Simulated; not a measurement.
# Neighbours in As₂O₃, shell by shell

Arsenolite (As₂O₃) in the cubic space group Fd3̄m; a = 11.222 Å. The picture shows the structure after relaxing cell and atoms with r²SCAN.

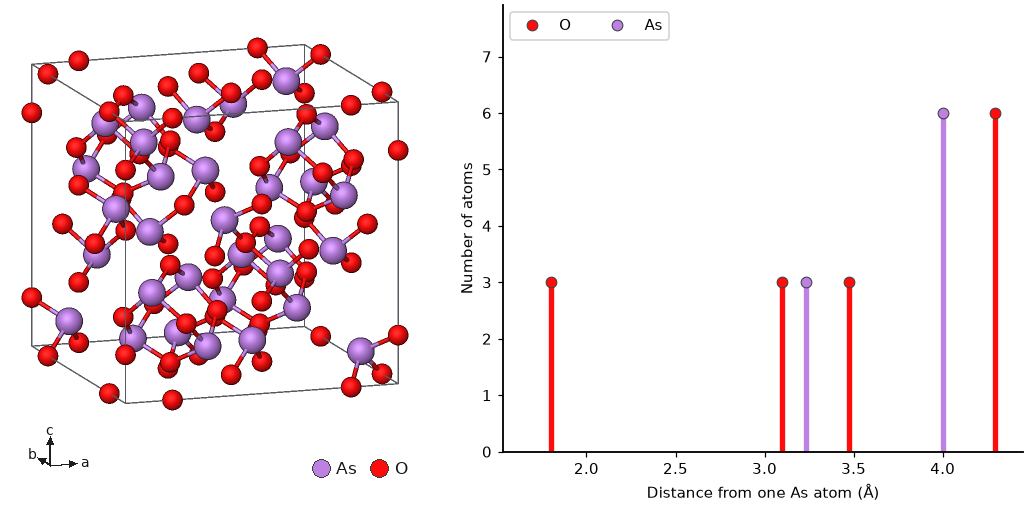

Counting outward from one As, the atoms come in shells: 3 O at 1.80 Å, 3 O at 3.10 Å, 3 As at 3.23 Å and 3 O at 3.48 Å. These are the distances at which a pair distribution function of the crystal peaks. The nearest other As atoms lie 3.23 Å away, 1.80 times as far as the first shell.

```
distance (Å)  element  atoms
       1.800        O      3
       3.096        O      3
       3.232       As      3
       3.476        O      3
       4.002       As      6
       4.293        O      6
```

Run time: 35 s on 8 threads of Arm Neoverse V1, shared host (cell relaxation, r2SCAN, As2O3, 20 atoms, k-mesh 4×4×4, cutoff 500 eV).
